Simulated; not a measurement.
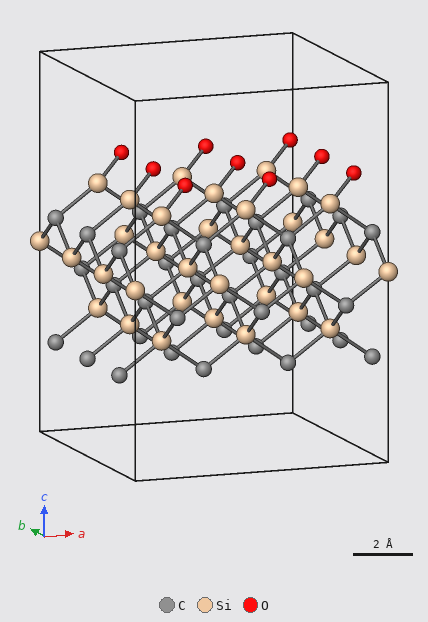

**Figure 1.** The starting structure (ball-and-stick view of the 3 × 3 repeat of the cell, with the vacuum cut short, seen slightly off an axis). An atom can appear more than once, as a periodic image.

# Geometry relaxation of Si₃C₃O (part 1 of 3)

System: Si₃C₃O (slab, 7 atoms in the cell).
Method: DFT PBE, scalar-relativistic, plane waves, PAW, PAW set soft_1, spin-polarised.

The structure derives from an entry of the Crystallography Open Database. The input holds or restrains some coordinates. Forces given for the steps count only the free coordinates. Figures and captions count atoms from 1; the log counts them from 0 in places.

### Input file
```yaml
crystal:
  lattice:
    - [3.0967389913, 0.0, 0.0]
    - [0.0, 3.0967389913, 0.0]
    - [0.0, 0.0, 20.9699134687]
  atoms:
    - { symbol: C, position: [0.0, 0.5, 0.1907494757] }
    - { symbol: Si, position: [0.5, 0.5, 0.2429605911] }
    - { symbol: C, position: [0.5, 0.0, 0.2951717064] }
    - { symbol: Si, position: [0.0, 0.0, 0.3461922361] }
    - { symbol: C, position: [0.0, 0.5, 0.398672447] }
    - { symbol: Si, position: [0.5, 0.5, 0.4515952573] }
    - { symbol: O, position: [0.875, 0.75, 0.4920217098], spin: 2.0 }
basis:
  ecutwfc: 420
kpoints:
  mp_grid: { grid: [9, 9, 1] }
hamiltonian:
  xc: pbe
  pseudopotentials: { kind: paw, paw: { folder: soft_1 } }
scf:
  occupations: { method: gaussian, width: 0.05 }
output:
  forces: true
  eigenvalues: true
  populations: true
magnetization:
  spin_polarized: true
relax:
  adjacent_minimum: "off"
  f_tol: 0.025
  max_steps: 16
  constraints: [{ sites: [0, 1, 2, 3, 4, 5] }, { sites: [6], fix: xy }]
efield:
  axis: 3
  dipole_correction: true
  ramp_width: 0.04
```

Run on 1 thread of Arm Neoverse V1, 24 GiB of memory available, shared host.

Launched with:
```bash
dft run input.yaml --threads 1 --pin off --max-ram 3072MiB --backend cpu --events-out ev --progress --plain --runs-dir out
```

### Output
```
Engine: dft, aarch64-unknown-linux-gnu
Pseudopotentials: kind: paw
Pseudopotential: C, paw, valence charge 4, recommended cutoff 420 eV (normal), [file]
Pseudopotential: Si, paw, valence charge 4, recommended cutoff 420 eV (normal), [file]
Pseudopotential: O, paw, valence charge 6, recommended cutoff 420 eV (normal), [file]
Functional definition: PBE
  parameter kappa = 0.804
  parameter beta = 0.06672455060314922
  exchange = pbe_x(kappa = kappa, mu = beta*pi^2/3)
  correlation = pbe_c(beta = beta)
Crystal: 7 atoms, lattice volume = 201.097 Å³
Basis set: ecut = 420 eV, 3975 PW (Γ), exchange–correlation on 48×48×288 points (8 copies of the dense FFT grid, shifted against one another)
Bands: 23, of which v1, the nominal top of the filled ones, is band 15 counted from 1 (14 counted from 0)
Symmetry: 1 space group operations
k-points: 41 of 81 (time reversal used)
Non-local potential: C, projectors of the file, l = 0: 2, l = 1: 2, l = 2: 1
Non-local potential: Si, projectors of the file, l = 0: 2, l = 1: 2, l = 2: 1
Non-local potential: O, projectors of the file, l = 0: 2, l = 1: 2, l = 2: 1
PAW form: soft (Blöchl's): semilocal exchange-correlation on the pseudo side does not see the compensation charge
PAW one-centre angular grid: C, 110 points (default); XC on 64 Gauss nodes
PAW one-centre angular grid: Si, 110 points (default); XC on 64 Gauss nodes
PAW one-centre angular grid: O, 110 points (default); XC on 64 Gauss nodes
Initial density: superposition of atomic densities (neutral atoms: chi_scale 0, normalization atom)
Starting moments: Σ|m| = 2 μB on 1 of 7 sites
Initial wavefunctions: pseudopotential atomic-orbital guess
Functional: x = pbe(κ = 0.804, μ = 0.2195149727645171), c = pbe(β = 0.06672455060314922)
SCF iter   1: F=—  HF=-3226.276553 eV  |F-HF|=—  |Δ(HF+E_count)|=         —  Δρ=7.09e-2 (↑4.27e-2 ↓7.09e-2)  dr2=2.02e1  dr2_m=2.53e0  M=0.150 μB ∫|m|=0.568 μB  β_m=0.30  ethr=3.10e-3  p=0.000 e·Å  D=7.98e-8 V/Å  ΔV_dip=-0.00 eV  dr2_dipole=2.82e-2  V_vac-E_F(+/−)=8.84/8.84 eV  ⟨swp⟩=9.7  Hψ=14069  notcnv=0  defer=17
efield: sawtooth ramp at fractional position 0.8214 (placed from the atoms, in the widest stretch of the axis that holds none; the zero of the levels goes with the place), width 0.0400; the density the first Hamiltonian is built on has a dipole p = 0.000 e·Å; the dipole correction subtracts the counter field D = 7.98e-8 V/Å, which shifts the + side's vacuum level by -0.00 eV against the − side's; the planar-averaged density in the ramp window peaks in size at 6.5e-7 e/Å³
preconditioner: auto → LDOS  [metal: Δε(μ)=0.022 eV  Ē_g=12.203 eV  σ=0.050 eV  W_gap=0.24  n_scr=12 (ndim 8)  ℏωp=14.3 eV  f_vac=0.546  D(μ)=3.93/eV (n_scr^D=12)]
spin=Collinear: LDOS preconditioning applied to the charge; magnetization (m = ρ↑ − ρ↓) channel mixes plain (no charge-response kernel on spin).
SCF iter   2: F=—  HF=-3222.558899 eV  |F-HF|=—  |Δ(HF+E_count)|=    3.72e0  Δρ=4.14e-2 (↑2.87e-2 ↓4.14e-2)  dr2=6.51e0  dr2_m=1.32e0  M=0.250 μB ∫|m|=0.567 μB  β_m=0.30  ethr=3.10e-3  p=0.077 e·Å  D=6.91e-2 V/Å  ΔV_dip=-1.45 eV  dr2_dipole=6.02e-1  V_vac-E_F(+/−)=7.21/8.66 eV  ⟨swp⟩=3.7  Hψ=4873  notcnv=0  defer=270  κ⁻¹=1.0e0(r=1)
SCF iter   3: F=—  HF=-3221.885770 eV  |F-HF|=—  |Δ(HF+E_count)|=   6.73e-1  Δρ=2.65e-2 (↑2.09e-2 ↓2.65e-2)  dr2=4.49e0  dr2_m=7.32e-1  M=0.331 μB ∫|m|=0.599 μB  β_m=0.30  ethr=3.10e-3  p=0.100 e·Å  D=8.97e-2 V/Å  ΔV_dip=-1.88 eV  dr2_dipole=1.40e0  V_vac-E_F(+/−)=6.62/8.50 eV  ⟨swp⟩=3.0  Hψ=3515  notcnv=0  defer=266  κ⁻¹=1.0e-2(r=2)
SCF iter   4: F=—  HF=-3222.086708 eV  |F-HF|=—  |Δ(HF+E_count)|=   2.01e-1  Δρ=1.58e-2 (↑1.57e-2 ↓1.58e-2)  dr2=1.08e1  dr2_m=1.75e-1  M=0.770 μB ∫|m|=0.907 μB  β_m=0.30  ethr=3.10e-3  p=0.032 e·Å  D=2.88e-2 V/Å  ΔV_dip=-0.60 eV  dr2_dipole=4.13e0  V_vac-E_F(+/−)=7.12/7.72 eV  ⟨swp⟩=3.7  Hψ=3950  notcnv=0  defer=276  κ⁻¹=2.2e-3(r=3)
SCF iter   5: F=—  HF=-3221.661990 eV  |F-HF|=—  |Δ(HF+E_count)|=   4.25e-1  Δρ=1.30e-2 (↑1.30e-2 ↓1.08e-2)  dr2=4.02e-1  dr2_m=2.23e-1  M=0.527 μB ∫|m|=0.669 μB  β_m=0.30  ethr=3.10e-3  p=0.074 e·Å  D=6.65e-2 V/Å  ΔV_dip=-1.39 eV  dr2_dipole=1.56e-3  V_vac-E_F(+/−)=6.55/7.95 eV  ⟨swp⟩=3.7  Hψ=3944  notcnv=0  defer=260  κ⁻¹=4.3e-4(r=4)
SCF iter   6: F=—  HF=-3221.667029 eV  |F-HF|=—  |Δ(HF+E_count)|=   5.04e-3  Δρ=1.00e-2 (↑1.00e-2 ↓9.43e-3)  dr2=2.88e-1  dr2_m=1.64e-1  M=0.537 μB ∫|m|=0.672 μB  β_m=0.30  ethr=1.34e-3  p=0.060 e·Å  D=5.43e-2 V/Å  ΔV_dip=-1.14 eV  dr2_dipole=1.20e-1  V_vac-E_F(+/−)=6.44/7.58 eV  ⟨swp⟩=3.8  Hψ=3267  notcnv=0  defer=255  κ⁻¹=1.6e-4(r=5)
SCF iter   7: F=—  HF=-3221.686691 eV  |F-HF|=—  |Δ(HF+E_count)|=   1.97e-2  Δρ=8.23e-3 (↑7.09e-3 ↓8.23e-3)  dr2=5.49e-2  dr2_m=1.06e-1  M=0.605 μB ∫|m|=0.709 μB  β_m=0.30  ethr=9.61e-4  p=0.046 e·Å  D=4.11e-2 V/Å  ΔV_dip=-0.86 eV  dr2_dipole=2.42e-2  V_vac-E_F(+/−)=6.57/7.43 eV  ⟨swp⟩=1.8  Hψ=2438  notcnv=0  defer=249  κ⁻¹=3.1e-5(r=6)
SCF iter   8: F=—  HF=-3221.714065 eV  |F-HF|=—  |Δ(HF+E_count)|=   2.74e-2  Δρ=7.11e-3 (↑5.87e-3 ↓7.11e-3)  dr2=7.46e-2  dr2_m=7.66e-2  M=0.664 μB ∫|m|=0.753 μB  β_m=0.30  ethr=1.83e-4  p=0.040 e·Å  D=3.58e-2 V/Å  ΔV_dip=-0.75 eV  dr2_dipole=3.56e-2  V_vac-E_F(+/−)=6.58/7.33 eV  ⟨swp⟩=2.3  Hψ=2424  notcnv=0  defer=255  κ⁻¹=1.4e-5(r=7)
SCF iter   9: F=—  HF=-3221.735422 eV  |F-HF|=—  |Δ(HF+E_count)|=   2.14e-2  Δρ=6.14e-3 (↑4.88e-3 ↓6.14e-3)  dr2=3.85e-2  dr2_m=5.55e-2  M=0.726 μB ∫|m|=0.802 μB  β_m=0.30  ethr=1.83e-4  p=0.033 e·Å  D=2.99e-2 V/Å  ΔV_dip=-0.63 eV  dr2_dipole=1.82e-2  V_vac-E_F(+/−)=6.61/7.24 eV  ⟨swp⟩=1.2  Hψ=1662  notcnv=0  defer=255  κ⁻¹=2.6e-6(r=8)
SCF iter  10: F=—  HF=-3221.752742 eV  |F-HF|=—  |Δ(HF+E_count)|=   1.73e-2  Δρ=4.88e-3 (↑4.14e-3 ↓4.88e-3)  dr2=1.01e-2  dr2_m=3.73e-2  M=0.746 μB ∫|m|=0.816 μB  β_m=1.20  ethr=1.28e-4  p=0.025 e·Å  D=2.27e-2 V/Å  ΔV_dip=-0.48 eV  dr2_dipole=4.85e-3  V_vac-E_F(+/−)=6.65/7.12 eV  ⟨swp⟩=1.8  Hψ=1928  notcnv=0  defer=252
Mixer restart at iter 10: flushing history
spin-set hold released at iteration 10 (site moments contracting): the magnetisation degrees of freedom join the quasi-Newton model from the next iteration; the mixer history was flushed
SCF iter  11: F=—  HF=-3221.803040 eV  |F-HF|=—  |Δ(HF+E_count)|=   5.03e-2  Δρ=4.67e-3 (↑1.65e-3 ↓4.67e-3)  dr2=1.56e-1  dr2_m=1.58e-2  M=0.895 μB ∫|m|=0.950 μB  β_m=0.50  ethr=3.35e-5  p=0.024 e·Å  D=2.17e-2 V/Å  ΔV_dip=-0.46 eV  dr2_dipole=7.13e-2  V_vac-E_F(+/−)=6.60/7.05 eV  ⟨swp⟩=2.6  Hψ=3903  notcnv=0  defer=253  recentre
density mixer auto → msr1: a metal under ldos (density of states about μ 1.04 of a free-electron gas's, 12 screened modes)
SCF iter  12: F=—  HF=-3221.775001 eV  |F-HF|=—  |Δ(HF+E_count)|=   2.80e-2  Δρ=4.72e-3 (↑3.13e-3 ↓4.72e-3)  dr2=3.98e-2  dr2_m=2.80e-2  M=0.793 μB ∫|m|=0.854 μB  β_m=0.75  ethr=3.35e-5  p=0.023 e·Å  D=2.05e-2 V/Å  ΔV_dip=-0.43 eV  dr2_dipole=1.87e-2  V_vac-E_F(+/−)=6.65/7.08 eV  ⟨swp⟩=2.0  Hψ=3345  notcnv=0  defer=252
SCF iter  13: F=—  HF=-3221.800036 eV  |F-HF|=—  |Δ(HF+E_count)|=   2.50e-2  Δρ=3.51e-3 (↑2.39e-3 ↓3.51e-3)  dr2=2.72e-2  dr2_m=1.50e-2  M=0.881 μB ∫|m|=0.916 μB  β_m=0.88  ethr=3.35e-5  p=0.014 e·Å  D=1.22e-2 V/Å  ΔV_dip=-0.26 eV  dr2_dipole=1.11e-2  V_vac-E_F(+/−)=6.72/6.97 eV  ⟨swp⟩=2.0  Hψ=3062  notcnv=0  defer=252
SCF iter  14: F=—  HF=-3221.828226 eV  |F-HF|=—  |Δ(HF+E_count)|=   2.82e-2  Δρ=1.81e-3 (↑7.83e-4 ↓1.81e-3)  dr2=4.90e-2  dr2_m=2.18e-3  M=0.982 μB ∫|m|=1.011 μB  β_m=0.94  ethr=3.35e-5  p=0.000 e·Å  D=3.34e-4 V/Å  ΔV_dip=-0.01 eV  dr2_dipole=2.07e-2  V_vac-E_F(+/−)=6.74/6.74 eV  ⟨swp⟩=2.8  Hψ=3791  notcnv=0  defer=252
SCF iter  15: F=—  HF=-3221.827556 eV  |F-HF|=—  |Δ(HF+E_count)|=   6.70e-4  Δρ=1.21e-3 (↑4.08e-4 ↓1.21e-3)  dr2=1.36e-2  dr2_m=1.13e-3  M=0.987 μB ∫|m|=1.025 μB  β_m=0.91  ethr=3.35e-5  p=-0.006 e·Å  D=-5.10e-3 V/Å  ΔV_dip=0.11 eV  dr2_dipole=6.30e-3  V_vac-E_F(+/−)=6.72/6.61 eV  ⟨swp⟩=1.9  Hψ=2628  notcnv=0  defer=250
SCF iter  16: F=—  HF=-3221.828216 eV  |F-HF|=—  |Δ(HF+E_count)|=   6.60e-4  Δρ=5.70e-4 (↑3.44e-4 ↓5.70e-4)  dr2=4.38e-3  dr2_m=2.14e-4  M=0.988 μB ∫|m|=1.029 μB  β_m=0.78  ethr=3.35e-5  p=-0.013 e·Å  D=-1.14e-2 V/Å  ΔV_dip=0.24 eV  dr2_dipole=1.70e-3  V_vac-E_F(+/−)=6.76/6.52 eV  ⟨swp⟩=2.3  Hψ=2222  notcnv=0  defer=251
SCF iter  17: F=—  HF=-3221.828178 eV  |F-HF|=—  |Δ(HF+E_count)|=   3.75e-5  Δρ=2.17e-4 (↑1.74e-4 ↓2.17e-4)  dr2=8.83e-4  dr2_m=4.66e-5  M=0.987 μB ∫|m|=1.028 μB  β_m=0.89  ethr=1.46e-5  p=-0.014 e·Å  D=-1.23e-2 V/Å  ΔV_dip=0.26 eV  dr2_dipole=3.87e-4  V_vac-E_F(+/−)=6.77/6.51 eV  ⟨swp⟩=1.0  Hψ=1662  notcnv=0  defer=251
SCF iter  18: F=—  HF=-3221.828204 eV  |F-HF|=—  |Δ(HF+E_count)|=   2.60e-5  Δρ=8.51e-5 (↑8.51e-5 ↓8.35e-5)  dr2=6.57e-5  dr2_m=9.09e-6  M=0.987 μB ∫|m|=1.026 μB  β_m=0.81  ethr=2.94e-6  p=-0.015 e·Å  D=-1.32e-2 V/Å  ΔV_dip=0.28 eV  dr2_dipole=2.43e-5  V_vac-E_F(+/−)=6.79/6.51 eV  ⟨swp⟩=1.8  Hψ=2152  notcnv=0  defer=251
SCF iter  19: F=—  HF=-3221.828219 eV  |F-HF|=—  |Δ(HF+E_count)|=   1.46e-5  Δρ=3.98e-5 (↑2.97e-5 ↓3.98e-5)  dr2=2.86e-6  dr2_m=1.56e-6  M=0.987 μB ∫|m|=1.027 μB  β_m=0.81  ethr=5.21e-8  p=-0.015 e·Å  D=-1.31e-2 V/Å  ΔV_dip=0.28 eV  dr2_dipole=1.43e-7  V_vac-E_F(+/−)=6.78/6.50 eV  ⟨swp⟩=15.4  Hψ=14992  notcnv=0
SCF iter  20: F=—  HF=-3221.828222 eV  |F-HF|=—  |Δ(HF+E_count)|=   3.74e-6  Δρ=1.83e-5 (↑1.67e-5 ↓1.83e-5)  dr2=4.28e-7  dr2_m=5.01e-7  M=0.987 μB ∫|m|=1.027 μB  β_m=0.89  ethr=9.52e-9  p=-0.015 e·Å  D=-1.33e-2 V/Å  ΔV_dip=0.28 eV  dr2_dipole=1.00e-7  V_vac-E_F(+/−)=6.78/6.50 eV  ⟨swp⟩=7.2  Hψ=8554  notcnv=0
SCF iter  21: F=-3221.828224 eV  HF=-3221.828224 eV  |F-HF|=1.08e-7  |Δ(HF+E_count)|=   1.49e-6  Δρ=7.29e-6 (↑6.02e-6 ↓7.29e-6)  dr2=1.19e-7  dr2_m=6.47e-8  M=0.987 μB ∫|m|=1.027 μB  ethr=1.43e-9  p=-0.015 e·Å  D=-1.33e-2 V/Å  ΔV_dip=0.28 eV  dr2_dipole=1.96e-9  V_vac-E_F(+/−)=6.78/6.50 eV  ⟨swp⟩=6.5  Hψ=7526  notcnv=0
SCF 1 converged in 21 iterations: F = -3221.828224 eV  dr2 = 1.19e-7
  greatest PAW one-centre occupation: 0.876 electrons in one spin orbital (limit 2), on the O atom at site 6 (counted from 0), in its partial waves of l = 0
relax step   1: F+E_penalty+E_count = -3221.82822407 eV  Δ(F+E_penalty+E_count) = +0.000e0 eV  max|allowed force component| = 2.881e0 eV/Å  Δτ_max = 0.0000 Å  (21 SCF iters, dr2 threshold 1.56e-5 eV, accepted)
Initial density: handed on by an earlier stage of this run
Starting moments: Σ|m| = 2 μB on 1 of 7 sites; this step starts from the density that it was given
Initial wavefunctions: those handed on with the density
iter 1 solved again at ethr=2.82e-4 eV; its pass at ethr=3.10e-3 eV (dr2=8.47e-2 eV) is discarded
```

The PBE relaxation behind this (7 atoms in its input) took 3.8 min (wall time) on one thread of Arm Neoverse V1. The machine was shared, and the program was a development build.
